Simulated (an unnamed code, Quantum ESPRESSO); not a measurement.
# Bands by layer and vacuum level of monolayer H-MoTe2, part 3 of 6

How far below the vacuum do the levels of monolayer H-MoTe2 lie, and where along the normal do they sit?

What experiments report for this system:
- Band energy, valence band maximum at K minus valence band top at Gamma: 0.615 eV (ARPES (He I, 21.2 eV); pristine exfoliated monolayer, measured at 30-40 K). “Direct Measurement of the Electronic Structure and band gap nature of atomic-layer-thick 2H-MoTe2”, 2020, arxiv:2001.05894.
- Spin–orbit splitting, valence band spin splitting at K: 212 meV (ARPES, Gaussian fit of EDC; pristine exfoliated monolayer, measured at 30-40 K). “Direct Measurement of the Electronic Structure and band gap nature of atomic-layer-thick 2H-MoTe2”, 2020, arxiv:2001.05894.

The unnamed code and Quantum ESPRESSO 7.5; DFT, PBE, plane-wave PAW, default files, scalar-relativistic (the session's first sound run).

So far, gap on the k-mesh (eV): step 2 (the crystal that the slab is cut from) 0.760.

## (5) With spin–orbit coupling

This step: DFT, PBE, plane-wave PAW, default files, with spin-orbit coupling (unnamed code).

Spin–orbit coupling splits and shifts levels of heavy atoms, so the bands are solved again with spinors.

input.yaml reads:

```yaml
crystal:
  lattice:
    - [3.5182000002, 0.0, 0.0]
    - [-1.7591000001, 3.0468505758, 0.0]
    - [0.0, 0.0, 18.6051888]
  atoms:
    - { symbol: Te, position: [0.6666666667, 0.3333333333, 0.5973985553] }
    - { symbol: Mo, position: [0.3333333333, 0.6666666667, 0.5] }
    - { symbol: Te, position: [0.6666666667, 0.3333333333, 0.4026014447] }
kpoints:
  mp_grid: { grid: [12, 12, 1] }
  band_path:
    path:
      - [0.3333333333333, 0.3333333333333, 0.0]
      - [0.0, 0.0, 0.0]
      - [0.5, 0.0, 0.0]
      - [0.3333333333333, 0.3333333333333, 0.0]
    npoints: 20
scf:
  occupations: { method: fermi_dirac, width: 0.02 }
  n_extra_bands: 16
hamiltonian:
  xc: pbe
  pseudopotentials: { kind: paw_fr }
output:
  forces: true
  write_potential: true
  volumetric_format: []
  fatbands: true
magnetization:
  noncollinear: true
  spin_orbit: true
```

Launch:

```bash
dft run input.yaml --threads 8 --pin off --max-ram 14336MiB --backend cpu --events-out ev --progress --plain --runs-dir out
```

Numbers of over 12 decimals in the logs are rounded to 6 here.

What it wrote:

```text
[...]
non-collinear run that drives no moment, with spin-orbit: no starting moment large enough to seed its density (crystal.atoms[].spin), no starting occupations that ask for one, no magnetisation constraint and no magnetic field, so the semilocal B_xc is pinned to zero
Crystal: 3 atoms, lattice volume = 199.437 Å³
Basis set: ecut = 420 eV, 3873 PW (Γ), exchange–correlation on 48×48×250 points (8 copies of the dense FFT grid, shifted against one another)
Bands: 62, of which v1, the nominal top of the filled ones, is band 46 counted from 1 (45 counted from 0)
Symmetry: 12 space group operations + 12 with time reversal
[...]
k-points: 19 of 144 (time reversal used)
Projection manifold: j_resolved (fully-relativistic pseudo-atomic orbitals)
[...]
SCF iter   1: F=—  HF=-18923.970154 eV  |F-HF|=—  |Δ(HF+E_count)|=         —  Δρ=3.02e-2  dr2=2.48e0  dr2_m=0.00e0 (ungated)  ethr=3.10e-3  |M|=0.00e0 ∫|m|=0.00e0 μB  |m|>n=0.0e0 m-floor=0.0e0 τ_xc=0.0e0  β_m=0.30  ⟨swp⟩=10.6  Hψ=6908  notcnv=0  defer=37
[...]
spin=Noncollinear: Resta preconditioning applied to the charge; magnetization (m_x, m_y, m_z) channels mix plain (no charge-response kernel on spin).
SCF iter   2: F=—  HF=-18923.499530 eV  |F-HF|=—  |Δ(HF+E_count)|=   4.71e-1  Δρ=1.35e-2  dr2=8.68e-1  dr2_m=0.00e0 (ungated)  ethr=3.10e-3  |M|=0.00e0 ∫|m|=0.00e0 μB  |m|>n=0.0e0 m-floor=0.0e0 τ_xc=0.0e0  β_m=0.35  ⟨swp⟩=2.3  Hψ=1754  notcnv=0  defer=160
[...]
SCF iter   9: F=-18923.311095 eV  HF=-18923.311095 eV  |F-HF|=7.75e-10  |Δ(HF+E_count)|=   5.96e-8  Δρ=1.34e-6  dr2=4.00e-9  dr2_m=0.00e0 (ungated)  ethr=2.17e-10  |M|=0.00e0 ∫|m|=0.00e0 μB  |m|>n=0.0e0 m-floor=0.0e0 τ_xc=0.0e0  ⟨swp⟩=21.2  Hψ=10416  notcnv=0
SCF 1 converged in 9 iterations: F = -18923.311095 eV  dr2 = 4.00e-9
[...]
SCF converged after 9 iterations
Magnetization: |M| = 0.0000 μB,  M = (+0.0000, +0.0000, +0.0000) μB
Absolute magnetization: 0.0000 μB (∫|m|)
  site 0: m = (+0.0000, +0.0000, +0.0000) μB, |m| = 0.0000 μB  (R = 1.12 Å)
  site 1: m = (+0.0000, +0.0000, +0.0000) μB, |m| = 0.0000 μB  (R = 1.12 Å)
  site 2: m = (+0.0000, +0.0000, +0.0000) μB, |m| = 0.0000 μB  (R = 1.12 Å)
Free energy (F): -18923.311095 eV
[...]
Internal energy: -18923.311095 eV  (E = F + TS)
E sigma→0 (E₀):  -18923.311095 eV
Fermi energy:    2.243173 eV
[...]
--- Forces (eV/Å), atoms counted from 1 ---
  atom   1  Te    -0.00000000     0.00000000     0.14305775
  atom   2  Mo    -0.00000000    -0.00000000     0.00000000
  atom   3  Te     0.00000000     0.00000000    -0.14305775
  max |Σ_I F_I| component: 3.12e-17 eV/Å
--- Band table (eV; the first three rows and the last of 19) ---
  k-point 0: bands = [... 42 lower, 0.8984, 0.8984, 1.1335, 1.1335, 4.4263, 4.4263, 4.7328, 4.7328, ... 12 higher]
  k-point 1: bands = [... 42 lower, 0.8865, 0.8865, 1.1316, 1.1316, 4.2253, 4.2253, 4.3480, 4.3480, ... 12 higher]
  k-point 2: bands = [... 42 lower, 0.7937, 0.7937, 1.0598, 1.0598, 3.5654, 3.5654, 3.8136, 3.8136, ... 12 higher]
  k-point 18: bands = [... 42 lower, -0.1747, -0.1465, 1.5171, 1.7348, 2.7547, 2.7912, 3.4321, 3.4997, ... 12 higher]
```

It took 72 s on 8 threads of Arm Neoverse N1, shared host; peak memory 1.9 GiB.

This step gave:

```yaml
free_energy: -18923.3111 eV
fermi_energy: 2.243 eV
gap_on_the_k_mesh: 1.020 eV
gap_on_the_path: 1.020 eV
least_direct_gap_on_the_path: 1.020 eV
valence_top_on_path: 0 eV
ionisation_potential_upper_face: 4.711 eV
upper_vacuum_level_less_the_lowest_empty_level_kohn_sham_affinity: 3.691 eV
ionisation_potential_lower_face: 4.711 eV
```

Electronic bands along the path, in eV, zero at the valence-band maximum; v1 is the highest filled band, c1 the lowest empty one:

| point | v4 | v3 | v2 | v1 | c1 | c2 | c3 | c4 |
| --- | --- | --- | --- | --- | --- | --- | --- | --- |
| K | -1.91 | -1.88 | -0.22 | 0.00 | 1.02 | 1.06 | 1.70 | 1.76 |
| Γ | -0.84 | -0.84 | -0.60 | -0.60 | 2.69 | 2.69 | 3.00 | 3.00 |
| M | -0.88 | -0.88 | -0.34 | -0.34 | 1.34 | 1.34 | 1.67 | 1.67 |
| K | -1.91 | -1.88 | -0.22 | 0.00 | 1.02 | 1.06 | 1.70 | 1.76 |

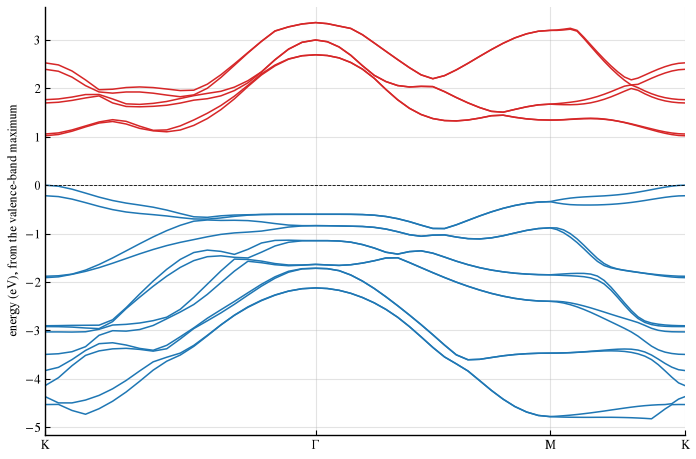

Electronic bands along the path; lines of filled and empty bands in two colours.

The two runs compared:

| quantity | this run | base run | difference |
| --- | --- | --- | --- |
| ionisation potential, upper face (eV) | 4.7106 | 4.8419 | -0.131 |
| upper vacuum level less the lowest empty level (Kohn–Sham affinity) (eV) | 3.6907 | 3.687 | 0.00370 |
| gap on the k-mesh (eV) | 1.0199 | 1.1549 | -0.135 |

The two runs differ clearly in the gap on the k-mesh: 1.02 eV against 1.15 eV.

## (6) With LDA

This step: DFT, LDA, plane-wave PAW, default files, scalar-relativistic (unnamed code).

The run is repeated with LDA on the same cell, to see how much the levels hang on the functional.

input.yaml reads:

```yaml
crystal:
  lattice:
    - [3.5182000002, 0.0, 0.0]
    - [-1.7591000001, 3.0468505758, 0.0]
    - [0.0, 0.0, 18.6051888]
  atoms:
    - { symbol: Te, position: [0.6666666667, 0.3333333333, 0.5973985553] }
    - { symbol: Mo, position: [0.3333333333, 0.6666666667, 0.5] }
    - { symbol: Te, position: [0.6666666667, 0.3333333333, 0.4026014447] }
kpoints:
  mp_grid: { grid: [12, 12, 1] }
scf:
  occupations: { method: fermi_dirac, width: 0.02 }
  n_extra_bands: 8
hamiltonian:
  xc: lda
  pseudopotentials: { kind: paw }
output:
  forces: true
  write_potential: true
  volumetric_format: []
  eigenstates:
    kpoints:
      - [0.33333333, 0.33333333, 0.0]
      - [0.31666667, 0.31666667, 0.0]
      - [0.3, 0.3, 0.0]
      - [0.28333333, 0.28333333, 0.0]
      - [0.26666667, 0.26666667, 0.0]
      - [0.25, 0.25, 0.0]
      # [... 40 more points ...]
      - [0.36666667, 0.26666667, 0.0]
      - [0.35, 0.3, 0.0]
    e_range: [-8.0, 6.0]
    unfold:
      supercell_matrix: [[1, 0, 0], [0, 1, 0], [0, 0, 1]]
      layers:
        axis: 3
        edges: [0.187608, 0.426951, 0.467751, 0.532249, 0.573049, 0.812392]
```

What it wrote:

```text
[...]
Crystal: 3 atoms, lattice volume = 199.437 Å³
Basis set: ecut = 420 eV, 3873 PW (Γ)
Bands: 31, of which v1, the nominal top of the filled ones, is band 23 counted from 1 (22 counted from 0)
Symmetry: 12 space group operations
[...]
k-points: 19 of 144 (time reversal used)
[...]
SCF iter   1: F=—  HF=-18497.937175 eV  |F-HF|=—  |Δ(HF+E_count)|=         —  Δρ=4.60e-3  dr2=2.15e-2  ethr=1.77e-3  ⟨swp⟩=10.3  Hψ=3164  notcnv=0
[...]
SCF iter   8: F=-18497.934823 eV  HF=-18497.934823 eV  |F-HF|=7.24e-10  |Δ(HF+E_count)|=   3.97e-8  Δρ=1.08e-6  dr2=5.93e-9  ethr=2.17e-10  ⟨swp⟩=17.7  Hψ=4377  notcnv=0
SCF 1 converged in 8 iterations: F = -18497.934823 eV  dr2 = 5.93e-9
[...]
SCF converged after 8 iterations
Free energy (F): -18497.934823 eV
[...]
Internal energy: -18497.934823 eV  (E = F + TS)
E sigma→0 (E₀):  -18497.934823 eV
Fermi energy:    1.892790 eV
[...]
--- Forces (eV/Å), atoms counted from 1 ---
  atom   1  Te     0.00000000     0.00000000    -0.51187753
  atom   2  Mo     0.00000000    -0.00000000     0.00000000
  atom   3  Te    -0.00000000     0.00000000     0.51187753
  max |Σ_I F_I| component: 1.39e-17 eV/Å
--- Band table (eV; the first three rows and the last of 19) ---
  k-point 0: bands = [... 19 lower, -0.2883, 0.4907, 0.4907, 0.7952, 4.4622, 4.4622, 4.7322, 4.7322, ... 4 higher]
  k-point 1: bands = [... 19 lower, -0.2075, 0.3619, 0.5635, 0.7926, 4.0530, 4.1523, 4.5236, 4.5423, ... 4 higher]
  k-point 2: bands = [... 19 lower, 0.0211, 0.0454, 0.5043, 0.7272, 3.2763, 3.5208, 4.0425, 4.7160, ... 4 higher]
  k-point 18: bands = [... 19 lower, -1.6501, -1.5680, -0.4296, 1.3187, 2.4669, 3.1624, 3.9011, 5.4276, ... 4 higher]
```

The job ended after 9.5 s (8 threads; peak memory 0.67 GiB).

This step gave:

| Property | Result |
| --- | --- |
| free energy | -18497.9348 eV |
| Fermi energy | 1.893 eV |
| gap on the k-mesh | 1.148 eV |
| ionisation potential, upper face | 5.116 eV |
| upper vacuum level less the lowest empty level (Kohn–Sham affinity) | 3.968 eV |
| ionisation potential, lower face | 5.116 eV |

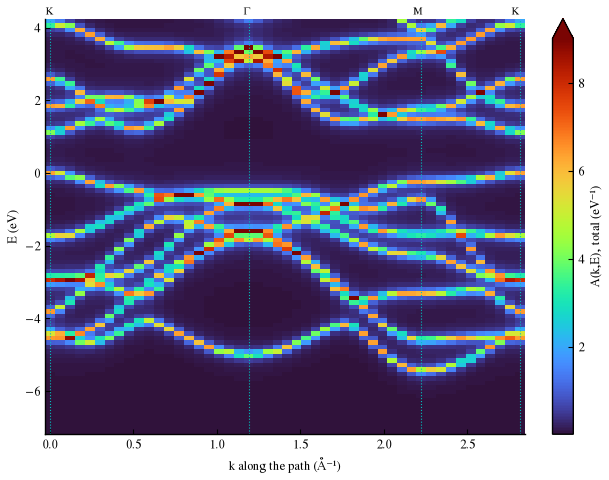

A(k,E), total over k along the path and E. Zero: valence-band maximum.

Peaks of A(k,E) at the labelled points: for each region the eleven nearest the zero at most, each over 6 % of that point's highest, and the highest may be left out; weight and spread sum the levels within three half widths or 0.3 eV, so near peaks share levels. Peaks of the spectral function, the first 40 of 84 rows:

| point | weight on | E (eV) | A (1/eV) | weight near the peak | rms spread of levels (eV) |
| --- | --- | --- | --- | --- | --- |
| K | total | -4.53 | 7.089 | 2 | 0.073 |
| K | total | -4.39 | 7.112 | 2 | 0.073 |
| K | total | -3.81 | 6.468 | 1 | 0 |
| K | total | -2.97 | 8.211 | 2 | 0.041 |
| K | total | -2.89 | 8.112 | 2 | 0.041 |
| K | total | -1.75 | 6.393 | 1 | 0 |
| K | total | -0.01 | 6.311 | 1 | 0 |
| K | total | 1.15 | 6.342 | 1 | 0 |
| K | total | 1.83 | 6.217 | 1 | 0 |
| K | total | 2.57 | 6.249 | 1 | 0 |
| K | total | 4.11 | 6.345 | 1 | 0 |
| K | top | -4.53 | 1.799 | 0.554 | 0.072 |
| K | top | -4.39 | 2.137 | 0.554 | 0.072 |
| K | top | -3.81 | 1.849 | 0.286 | 0 |
| K | top | -2.97 | 2.89 | 0.619 | 0.04 |
| K | top | -1.75 | 1.559 | 0.244 | 0 |
| K | top | -0.01 | 0.521 | 0.082 | 0 |
| K | top | 1.15 | 0.208 | 0.031 | 0 |
| K | top | 1.83 | 1.379 | 0.223 | 0 |
| K | top | 2.57 | 0.605 | 0.096 | 0 |
| K | top | 4.11 | 0.873 | 0.137 | 0 |
| K | middle | -4.53 | 1.078 | 0.226 | 0.066 |
| K | middle | -4.39 | 0.533 | 0.226 | 0.066 |
| K | middle | -3.81 | 1.014 | 0.157 | 0 |
| K | middle | -2.89 | 2.44 | 0.403 | 0.021 |
| K | middle | -1.75 | 1.52 | 0.237 | 0 |
| K | middle | -0.01 | 4.501 | 0.715 | 0 |
| K | middle | 1.15 | 3.98 | 0.629 | 0 |
| K | middle | 1.83 | 2.319 | 0.37 | 0 |
| K | middle | 2.57 | 4.056 | 0.651 | 0 |
| K | middle | 4.11 | 2.518 | 0.397 | 0 |
| Γ | total | -4.99 | 6.172 | 1 | 0 |
| Γ | total | -1.81 | 7.152 | 3 | 0.092 |
| Γ | total | -1.61 | 13.18 | 3 | 0.092 |
| Γ | total | -0.83 | 12.96 | 2 | 0 |
| Γ | total | -0.53 | 6.736 | 1 | 0 |
| Γ | total | 3.13 | 12.72 | 4 | 0.135 |
| Γ | total | 3.41 | 13.19 | 4 | 0.135 |
| Γ | top | -4.99 | 1.344 | 0.218 | 0 |
| Γ | top | -1.81 | 2.078 | 0.454 | 0.09 |

From the valence-band maximum. Planar mean, electrostatic potential against z:

| z (Å) | planar mean, electrostatic potential (eV) |
| --- | --- |
| 0 | 5.12 |
| 2 | 5.12 |
| 4 | 5.11 |
| 6 | 4.06 |
| 8 | -3.78 |
| 10 | -5.72 |
| 12 | -0.611 |
| 14 | 5.10 |
| 16 | 5.12 |
| 18 | 5.12 |

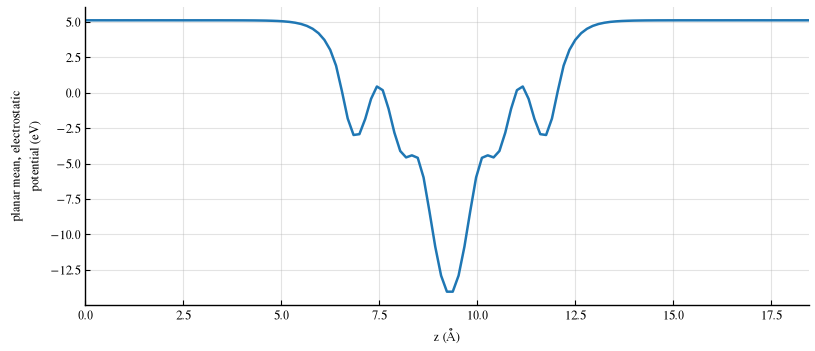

Planar mean, electrostatic potential against z.

Levels are drawn here with a half width of 0.05 eV, so heights of A(k,E) don't compare between steps with other widths.

The two runs compared:

| quantity | this run | base run | difference |
| --- | --- | --- | --- |
| ionisation potential, upper face (eV) | 5.1162 | 4.8419 | 0.274 |
| upper vacuum level less the lowest empty level (Kohn–Sham affinity) (eV) | 3.968 | 3.687 | 0.281 |
| gap on the k-mesh (eV) | 1.1482 | 1.1549 | -0.00668 |

One result that differs is the upper vacuum level less the lowest empty level (Kohn–Sham affinity), 3.97 eV against 3.69 eV.

(Part 3 of 6 ends here.)

[Logs are printed without paths, hosts, clocks, repeated set-up lines and the standing remarks that a program may print on its own settings, such as how far it seeks lower states.]

[Hosts, paths, dates, database ids (printed as entryN), source tags and the programs' standing remarks are cut or masked in the printed files.]

[Maps of the electrostatic potential energy from the unnamed code leave out the sawtooth potential of an applied field or a dipole correction, so their vacuum need not be flat; work functions include it.]
